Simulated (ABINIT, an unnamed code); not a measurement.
# SrClF (P4/nmm): G0W0 with ABINIT, start to end, part 2 of 3

Wanted: ground state, empty states, screening and self-energy for SrClF (P4/nmm).

ABINIT 10.8.3; LDA and many-body steps on it, plane waves. Known limits of the many-body steps: not at the basis limit; no spin-orbit coupling; coarse k mesh.

So far. Step 2 (Ground state): The gap is direct, at Γ.

## 3. Bands along the symmetry lines

Level of this step: DFT, LDA, plane waves, norm-conserving pseudopotentials (ABINIT).

Levels along a band path, at the cheap level, show where the edges lie and whether the meshes to come will hold them.

run.abi

```
acell 3*1.0 Angstrom
rprim 
  4.125900000000 0.000000000000 0.000000000000
  0.000000000000 4.125900000000 0.000000000000
  0.000000000000 0.000000000000 6.957900000000
ntypat 3
znucl 38 17 9
natom 6
typat 1 1 2 2 3 3
xred 
  0.500000000000 0.000000000000 0.201500000000
  0.000000000000 0.500000000000 0.798500000000
  0.500000000000 0.000000000000 0.642900000000
  0.000000000000 0.500000000000 0.357100000000
  0.000000000000 0.000000000000 0.000000000000
  0.500000000000 0.500000000000 0.000000000000
pp_dirpath "pseudos"
pseudos "Sr.upf, Cl.upf, F.upf"
ecut 36
iscf -2
irdden 1
kptopt 0
nkpt 75
kpt 
  0.00000000 0.00000000 0.00000000
  0.00000000 0.06250000 0.00000000
  0.00000000 0.12500000 0.00000000
  0.00000000 0.18750000 0.00000000
  0.00000000 0.25000000 0.00000000
  0.00000000 0.31250000 0.00000000
  0.00000000 0.37500000 0.00000000
  0.00000000 0.43750000 0.00000000
  0.00000000 0.50000000 0.00000000
  0.06250000 0.50000000 0.00000000
  0.12500000 0.50000000 0.00000000
  0.18750000 0.50000000 0.00000000
  0.25000000 0.50000000 0.00000000
  0.31250000 0.50000000 0.00000000
  0.37500000 0.50000000 0.00000000
  0.43750000 0.50000000 0.00000000
  0.50000000 0.50000000 0.00000000
  0.43750000 0.43750000 0.00000000
  0.37500000 0.37500000 0.00000000
  0.31250000 0.31250000 0.00000000
  0.25000000 0.25000000 0.00000000
  0.18750000 0.18750000 0.00000000
  0.12500000 0.12500000 0.00000000
  0.06250000 0.06250000 0.00000000
  0.00000000 0.00000000 0.00000000
  0.00000000 0.00000000 0.06250000
  0.00000000 0.00000000 0.12500000
  0.00000000 0.00000000 0.18750000
  0.00000000 0.00000000 0.25000000
  0.00000000 0.00000000 0.31250000
  0.00000000 0.00000000 0.37500000
  0.00000000 0.00000000 0.43750000
  0.00000000 0.00000000 0.50000000
  0.00000000 0.06250000 0.50000000
  0.00000000 0.12500000 0.50000000
  0.00000000 0.18750000 0.50000000
  0.00000000 0.25000000 0.50000000
  0.00000000 0.31250000 0.50000000
  0.00000000 0.37500000 0.50000000
  0.00000000 0.43750000 0.50000000
  0.00000000 0.50000000 0.50000000
  0.06250000 0.50000000 0.50000000
  0.12500000 0.50000000 0.50000000
  0.18750000 0.50000000 0.50000000
  0.25000000 0.50000000 0.50000000
  0.31250000 0.50000000 0.50000000
  0.37500000 0.50000000 0.50000000
  0.43750000 0.50000000 0.50000000
  0.50000000 0.50000000 0.50000000
  0.43750000 0.43750000 0.50000000
  0.37500000 0.37500000 0.50000000
  0.31250000 0.31250000 0.50000000
  0.25000000 0.25000000 0.50000000
  0.18750000 0.18750000 0.50000000
  0.12500000 0.12500000 0.50000000
  0.06250000 0.06250000 0.50000000
  0.00000000 0.00000000 0.50000000
  0.00000000 0.50000000 0.00000000
  0.00000000 0.50000000 0.06250000
  0.00000000 0.50000000 0.12500000
  0.00000000 0.50000000 0.18750000
  0.00000000 0.50000000 0.25000000
  0.00000000 0.50000000 0.31250000
  0.00000000 0.50000000 0.37500000
  0.00000000 0.50000000 0.43750000
  0.00000000 0.50000000 0.50000000
  0.50000000 0.50000000 0.00000000
  0.50000000 0.50000000 0.06250000
  0.50000000 0.50000000 0.12500000
  0.50000000 0.50000000 0.18750000
  0.50000000 0.50000000 0.25000000
  0.50000000 0.50000000 0.31250000
  0.50000000 0.50000000 0.37500000
  0.50000000 0.50000000 0.43750000
  0.50000000 0.50000000 0.50000000
istwfk *1
nband 31
nbdbuf 2
tolwfr 1e-08
nstep 40
prtwf 0
prtvol 0
indata_prefix "in"
outdata_prefix "out"
tmpdata_prefix "tmp"
```

Command:

```sh
> OMP_NUM_THREADS=1 mpirun -n 4 abinit run.abi > log
```

Numbers of over 12 decimals in the logs are rounded to 6 here.

Log:

```text
.Version 10.8.3 of ABINIT. v10.8.2 released Aug 2026.

 Symmetries : space group P4/n m m (#129); Bravais tP (primitive tetrag.)
[... echo of the input left out ...]
== DATASET  1 ==================================================================
-   mpi_nproc: 4, omp_nthreads: 1 (-1 if OMP is not activated)

--- !DatasetInfo
iteration_state: {dtset: 1, }
dimensions: {natom: 6, nkpt: 75, mband: 31, nsppol: 1, nspinor: 1, nspden: 1, mpw: 8295, }
cutoff_energies: {ecut:  36.0, pawecutdg:  -1.0, }
electrons: {nelect:   4.80000000E+01, charge:   0.00000000E+00, occopt:   1.00000000E+00, tsmear:   1.00000000E-02, }

 Real(R)+Recip(G) space primitive vectors, cartesian coordinates (Bohr,Bohr^-1):
 R(1)=  7.7968210  0.0000000  0.0000000  G(1)=  0.1282574  0.0000000  0.0000000
 R(2)=  0.0000000  7.7968210  0.0000000  G(2)=  0.0000000  0.1282574  0.0000000
 R(3)=  0.0000000  0.0000000 13.1485254  G(3)=  0.0000000  0.0000000  0.0760542
 Unit cell volume ucvol=  7.9930436E+02 bohr^3
 Angles (23,13,12)=  9.00000000E+01  9.00000000E+01  9.00000000E+01 degrees

 getcut: wavevector=  0.0000  0.0000  0.0000  ngfft=  45  45  72
         ecut(hartree)=     36.000   => boxcut(ratio)=   2.02740

--- Pseudopotential description ------------------------------------------------
- Sr Generated using ONCVPSP code by D. R. Hamann
- 38.00000  10.00000  180309                  znucl, zion, pspdat
12 -1012 2 -1 1812                            pspcod,pspxc,lmax,lloc,mmax
     nproj     2     2     2
  pspatm : epsatm=   12.22067766
         --- l  ekb(1:nproj) -->
             0   10.067142    1.054393
             1    7.520551    1.675795
             2    4.085003    0.971115
 pspatm: atomic psp has been read  and splines computed

- Cl Generated using ONCVPSP code by D. R. Hamann
- 17.00000   7.00000  180309                  znucl, zion, pspdat
12 -1012 2 -1 1016                            pspcod,pspxc,lmax,lloc,mmax
     nproj     2     2     2
  pspatm : epsatm=    8.88507506
         --- l  ekb(1:nproj) -->
[...]
pspatm: atomic psp has been read  and splines computed

- F Generated using ONCVPSP code by D. R. Hamann
-  9.00000   7.00000  201202                  znucl, zion, pspdat
12 -1012 2 -1 824                             pspcod,pspxc,lmax,lloc,mmax
     nproj     2     2     1
  pspatm : epsatm=    4.94580260
         --- l  ekb(1:nproj) -->
[...]
2   -2.364936
 pspatm: atomic psp has been read  and splines computed

--------------------------------------------------------------------------------

================================================================================
 prteigrs : about to open file out_EIG
 Non-SCF case, kpt    1 (  0.00000  0.00000  0.00000), residuals and eigenvalues=
  9.49E-09  3.58E-09  3.83E-09  3.74E-09  4.07E-09  3.27E-09  6.01E-09  2.35E-09
[...]
3.0511E-02  3.0511E-02  7.3240E-02  7.3240E-02  7.9175E-02  7.9175E-02
  3.9376E-01  3.9376E-01  4.0130E-01  4.0130E-01  4.3756E-01  4.3773E-01
  4.3870E-01

--- !ResultsGS
iteration_state: {dtset: 1, }
comment   : Summary of ground state results
lattice_vectors:
- [  7.7968210,   0.0000000,   0.0000000, ]
- [  0.0000000,   7.7968210,   0.0000000, ]
- [  0.0000000,   0.0000000,  13.1485254, ]
lattice_lengths: [   7.79682,    7.79682,   13.14853, ]
lattice_angles: [ 90.000,  90.000,  90.000, ] # degrees, (23, 13, 12)
lattice_volume:   7.9930436E+02
convergence: {deltae:  0.000E+00, res2:  0.000E+00, residm:  9.991E-09, diffor:  0.000E+00, }
etotal    :  -1.51057614E+02
entropy   :   0.00000000E+00
fermie    :   9.51450738E-02
cartesian_stress_tensor: null
pressure_GPa: null
xred      :
- [  5.0000E-01,   0.0000E+00,   2.0150E-01, Sr]
- [  0.0000E+00,   5.0000E-01,   7.9850E-01, Sr]
- [  5.0000E-01,   0.0000E+00,   6.4290E-01, Cl]
- [  0.0000E+00,   5.0000E-01,   3.5710E-01, Cl]
- [  0.0000E+00,   0.0000E+00,   0.0000E+00,  F]
- [  5.0000E-01,   5.0000E-01,   0.0000E+00,  F]
cartesian_forces: null
force_length_stats: {min: null, max: null, mean: null, }

 Integrated electronic density in atomic spheres:
 ------------------------------------------------
 Atom  Sphere_radius  Integrated_density
[...]
================================================================================

 ----iterations are completed or convergence reached----

 Mean square residual over all n,k,spin=   54.940E-10; max=  99.914E-10
 reduced coordinates (array xred) for    6 atoms
[...]
0.000000000000      0.000000000000      0.000000000000
       0.500000000000      0.500000000000      0.000000000000

 cartesian coordinates (angstrom) at end:
    1      2.062950     0.000000     1.402017
    2      0.000000     2.062950     5.555883
    3      2.062950     0.000000     4.473234
    4      0.000000     2.062950     2.484666
    5      0.000000     0.000000     0.000000
    6      2.062950     2.062950     0.000000
 length scales=  1.889726125908  1.889726125908  1.889726125908 bohr
              =  1.000000000000  1.000000000000  1.000000000000 angstroms
 prteigrs : about to open file out_EIG
 Eigenvalues (hartree) for nkpt=  75  k points:
 kpt#   1, nband= 31, wtk=  1.00000, kpt=  0.0000  0.0000  0.0000 (reduced coord)
[...]
kpt#   2, nband= 31, wtk=  1.00000, kpt=  0.0000  0.0625  0.0000 (reduced coord)
[...]
kpt#   3, nband= 31, wtk=  1.00000, kpt=  0.0000  0.1250  0.0000 (reduced coord)
[...]
kpt#  74, nband= 31, wtk=  1.00000, kpt=  0.5000  0.5000  0.4375 (reduced coord)
[...]
0.39297    0.39297    0.40084    0.40084    0.43742    0.43769    0.43844
 kpt#  75, nband= 31, wtk=  1.00000, kpt=  0.5000  0.5000  0.5000 (reduced coord)
[...]
-0.40425   -0.40425   -0.35571   -0.35571   -0.02630   -0.02630    0.00935    0.00935
   0.02934    0.02934    0.03051    0.03051    0.07324    0.07324    0.07918    0.07918
   0.39376    0.39376    0.40130    0.40130    0.43756    0.43773    0.43870

== END DATASET(S) ==============================================================
================================================================================

 -outvars: echo values of variables after computation  --------
            nband          31
             nkpt          75
          spgroup         129
 [... the other variables as echoed above ...]

 Calculation completed.
```

Numbers from this step:

```
gap                        : 5.614 eV
k of the valence top       : 0, 0, 0
k of the conduction bottom : 0, 0, 0
least direct gap           : 5.614 eV
```

The gap is 5.614 eV, as in the run before at this level.

Electronic bands along the path, in eV, zero at the top of the highest filled band:

```csv
point,band 21,band 22,band 23,band 24,band 25,band 26,band 27,band 28
Γ,-0.97,-0.05,0.00,0.00,5.61,5.77,7.14,7.53
X,-0.66,-0.66,-0.32,-0.32,6.84,6.84,7.63,7.63
M,-0.74,-0.74,-0.35,-0.35,7.61,7.61,8.05,8.05
Γ,-0.97,-0.05,0.00,0.00,5.61,5.77,7.14,7.53
Z,-0.84,-0.65,-0.05,-0.05,6.42,6.42,6.88,7.47
R,-0.62,-0.62,-0.19,-0.19,6.96,6.96,8.13,8.13
A,-0.60,-0.60,-0.43,-0.43,8.13,8.13,8.33,8.33
Z,-0.84,-0.65,-0.05,-0.05,6.42,6.42,6.88,7.47
jump to X,-0.66,-0.66,-0.32,-0.32,6.84,6.84,7.63,7.63
R,-0.62,-0.62,-0.19,-0.19,6.96,6.96,8.13,8.13
jump to M,-0.74,-0.74,-0.35,-0.35,7.61,7.61,8.05,8.05
A,-0.60,-0.60,-0.43,-0.43,8.13,8.13,8.33,8.33
```

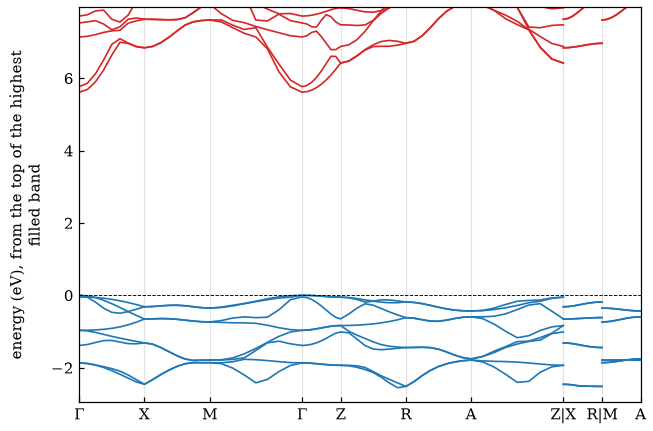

Electronic bands along the path; lines of filled and empty bands in two colours.

## 4. Empty states on the mesh, 4×4×2 mesh, 320 bands

The sums over transitions need many empty states on a uniform mesh; this step solves for them.

run.abi

```
acell 3*1.0 Angstrom
rprim 
  4.125900000000 0.000000000000 0.000000000000
  0.000000000000 4.125900000000 0.000000000000
  0.000000000000 0.000000000000 6.957900000000
ntypat 3
znucl 38 17 9
natom 6
typat 1 1 2 2 3 3
xred 
  0.500000000000 0.000000000000 0.201500000000
  0.000000000000 0.500000000000 0.798500000000
  0.500000000000 0.000000000000 0.642900000000
  0.000000000000 0.500000000000 0.357100000000
  0.000000000000 0.000000000000 0.000000000000
  0.500000000000 0.500000000000 0.000000000000
pp_dirpath "pseudos"
pseudos "Sr.upf, Cl.upf, F.upf"
ecut 36
ngkpt 4 4 2
nshiftk 1
shiftk 0 0 0
kptopt 1
chksymbreak 0
iscf -2
irdden 1
istwfk *1
nband 320
nbdbuf 28
tolwfr 1e-09
nstep 60
prtvol 0
indata_prefix "in"
outdata_prefix "out"
tmpdata_prefix "tmp"
```

Log:

```text
.Version 10.8.3 of ABINIT. v10.8.2 released Aug 2026.

 Symmetries : space group P4/n m m (#129); Bravais tP (primitive tetrag.)
[... echo of the input left out ...]
== DATASET  1 ==================================================================
-   mpi_nproc: 4, omp_nthreads: 1 (-1 if OMP is not activated)

--- !DatasetInfo
iteration_state: {dtset: 1, }
dimensions: {natom: 6, nkpt: 12, mband: 320, nsppol: 1, nspinor: 1, nspden: 1, mpw: 8295, }
cutoff_energies: {ecut:  36.0, pawecutdg:  -1.0, }
electrons: {nelect:   4.80000000E+01, charge:   0.00000000E+00, occopt:   1.00000000E+00, tsmear:   1.00000000E-02, }

 Real(R)+Recip(G) space primitive vectors, cartesian coordinates (Bohr,Bohr^-1):
 R(1)=  7.7968210  0.0000000  0.0000000  G(1)=  0.1282574  0.0000000  0.0000000
 R(2)=  0.0000000  7.7968210  0.0000000  G(2)=  0.0000000  0.1282574  0.0000000
 R(3)=  0.0000000  0.0000000 13.1485254  G(3)=  0.0000000  0.0000000  0.0760542
 Unit cell volume ucvol=  7.9930436E+02 bohr^3
 Angles (23,13,12)=  9.00000000E+01  9.00000000E+01  9.00000000E+01 degrees

 getcut: wavevector=  0.0000  0.0000  0.0000  ngfft=  45  45  72
         ecut(hartree)=     36.000   => boxcut(ratio)=   2.02740

--- Pseudopotential description ------------------------------------------------
- Sr Generated using ONCVPSP code by D. R. Hamann
- 38.00000  10.00000  180309                  znucl, zion, pspdat
12 -1012 2 -1 1812                            pspcod,pspxc,lmax,lloc,mmax
     nproj     2     2     2
  pspatm : epsatm=   12.22067766
         --- l  ekb(1:nproj) -->
             0   10.067142    1.054393
             1    7.520551    1.675795
             2    4.085003    0.971115
 pspatm: atomic psp has been read  and splines computed

- Cl Generated using ONCVPSP code by D. R. Hamann
- 17.00000   7.00000  180309                  znucl, zion, pspdat
12 -1012 2 -1 1016                            pspcod,pspxc,lmax,lloc,mmax
     nproj     2     2     2
  pspatm : epsatm=    8.88507506
         --- l  ekb(1:nproj) -->
[...]
pspatm: atomic psp has been read  and splines computed

- F Generated using ONCVPSP code by D. R. Hamann
-  9.00000   7.00000  201202                  znucl, zion, pspdat
12 -1012 2 -1 824                             pspcod,pspxc,lmax,lloc,mmax
     nproj     2     2     1
  pspatm : epsatm=    4.94580260
         --- l  ekb(1:nproj) -->
[...]
2   -2.364936
 pspatm: atomic psp has been read  and splines computed

--------------------------------------------------------------------------------

================================================================================
 prteigrs : about to open file out_EIG
 Non-SCF case, kpt    1 (  0.00000  0.00000  0.00000), residuals and eigenvalues=
  8.04E-10  2.33E-10  9.90E-11  5.82E-10  4.80E-10  7.26E-11  9.43E-10  7.39E-11
  8.91E-11  8.93E-10  4.35E-10  5.46E-10  1.97E-10  1.00E-10  1.19E-10  1.56E-10
  2.25E-10  7.76E-10  6.98E-10  4.79E-10  7.86E-10  1.18E-10  3.58E-10  5.25E-10
[...]
-1.0725E+00 -1.0708E+00 -6.6210E-01 -6.4723E-01 -4.1491E-01 -4.1418E-01
 -4.1418E-01 -4.1028E-01 -4.0934E-01 -4.0934E-01 -3.5895E-01 -3.5353E-01
 -1.6579E-02 -1.2612E-02 -1.2612E-02 -2.0224E-03  2.6426E-02  2.6426E-02
[...]
3.5993E+00  3.6176E+00  3.6176E+00  3.6179E+00  3.6402E+00  3.6781E+00
  3.7040E+00  3.7041E+00  3.7067E+00  3.7189E+00  3.7297E+00  3.7371E+00
  3.7438E+00  3.7572E+00
 prteigrs : prtvol=0 or 1, do not print more k-points.

--- !ResultsGS
iteration_state: {dtset: 1, }
comment   : Summary of ground state results
lattice_vectors:
- [  7.7968210,   0.0000000,   0.0000000, ]
- [  0.0000000,   7.7968210,   0.0000000, ]
- [  0.0000000,   0.0000000,  13.1485254, ]
lattice_lengths: [   7.79682,    7.79682,   13.14853, ]
lattice_angles: [ 90.000,  90.000,  90.000, ] # degrees, (23, 13, 12)
lattice_volume:   7.9930436E+02
convergence: {deltae:  0.000E+00, res2:  0.000E+00, residm:  9.982E-10, diffor:  0.000E+00, }
etotal    :  -1.51057614E+02
entropy   :   0.00000000E+00
fermie    :   9.51450738E-02
cartesian_stress_tensor: null
pressure_GPa: null
xred      :
- [  5.0000E-01,   0.0000E+00,   2.0150E-01, Sr]
- [  0.0000E+00,   5.0000E-01,   7.9850E-01, Sr]
- [  5.0000E-01,   0.0000E+00,   6.4290E-01, Cl]
- [  0.0000E+00,   5.0000E-01,   3.5710E-01, Cl]
- [  0.0000E+00,   0.0000E+00,   0.0000E+00,  F]
- [  5.0000E-01,   5.0000E-01,   0.0000E+00,  F]
cartesian_forces: null
force_length_stats: {min: null, max: null, mean: null, }

 Integrated electronic density in atomic spheres:
 ------------------------------------------------
 Atom  Sphere_radius  Integrated_density
[...]
================================================================================

 ----iterations are completed or convergence reached----

 Mean square residual over all n,k,spin=   45.523E-11; max=  99.825E-11
 reduced coordinates (array xred) for    6 atoms
[...]
0.000000000000      0.000000000000      0.000000000000
       0.500000000000      0.500000000000      0.000000000000

 cartesian coordinates (angstrom) at end:
    1      2.062950     0.000000     1.402017
    2      0.000000     2.062950     5.555883
    3      2.062950     0.000000     4.473234
    4      0.000000     2.062950     2.484666
    5      0.000000     0.000000     0.000000
    6      2.062950     2.062950     0.000000
 length scales=  1.889726125908  1.889726125908  1.889726125908 bohr
              =  1.000000000000  1.000000000000  1.000000000000 angstroms
 prteigrs : about to open file out_EIG
 Eigenvalues (hartree) for nkpt=  12  k points:
 kpt#   1, nband=320, wtk=  0.03125, kpt=  0.0000  0.0000  0.0000 (reduced coord)
[...]
3.58183    3.58580    3.59926    3.61761    3.61761    3.61794    3.64021    3.67809
   3.70398    3.70407    3.70667    3.71892    3.72968    3.73715    3.74377    3.75721
 prteigrs : prtvol=0 or 1, do not print more k-points.

== END DATASET(S) ==============================================================
================================================================================

 -outvars: echo values of variables after computation  --------
            nband         320
             nkpt          12
          spgroup         129
 [... the other variables as echoed above ...]

 Calculation completed.
```

Numbers from this step:

```
gap                                                           : 5.614 eV
k of the valence top                                          : 0, 0, 0
k of the conduction bottom                                    : 0, 0, 0
least direct gap                                              : 5.614 eV
k points computed                                             : 12
lowest point of the top converged band, above the valence top : 91.2569 eV
```

On this mesh the gap is 5.614 eV.

(Part 2 of 3 ends here.)

[Paths, hosts, dates, memory and timing lines, banners, echoed tables and standing remarks are left out of the program output.]

[Logs are printed without paths, hosts, clocks, repeated set-up lines and the standing remarks that a program may print on its own settings, such as how far it seeks lower states.]

[Runs of the session that timed out or met a known fault of the program may be left out.]

[Hosts, paths, dates, database ids (printed as entryN), source tags and the programs' standing remarks are cut or masked in the printed files.]

[G0W0 gaps are taken among the corrected bands and points alone; a level outside them can change the order at an edge.]

[Where the unnamed code stands beside ABINIT at settings called matched, ABINIT's density can come from a denser mesh and the files from another edition; pairs whose starting gaps differed by over 0.03 eV were left out, so agreement reads better than it is.]
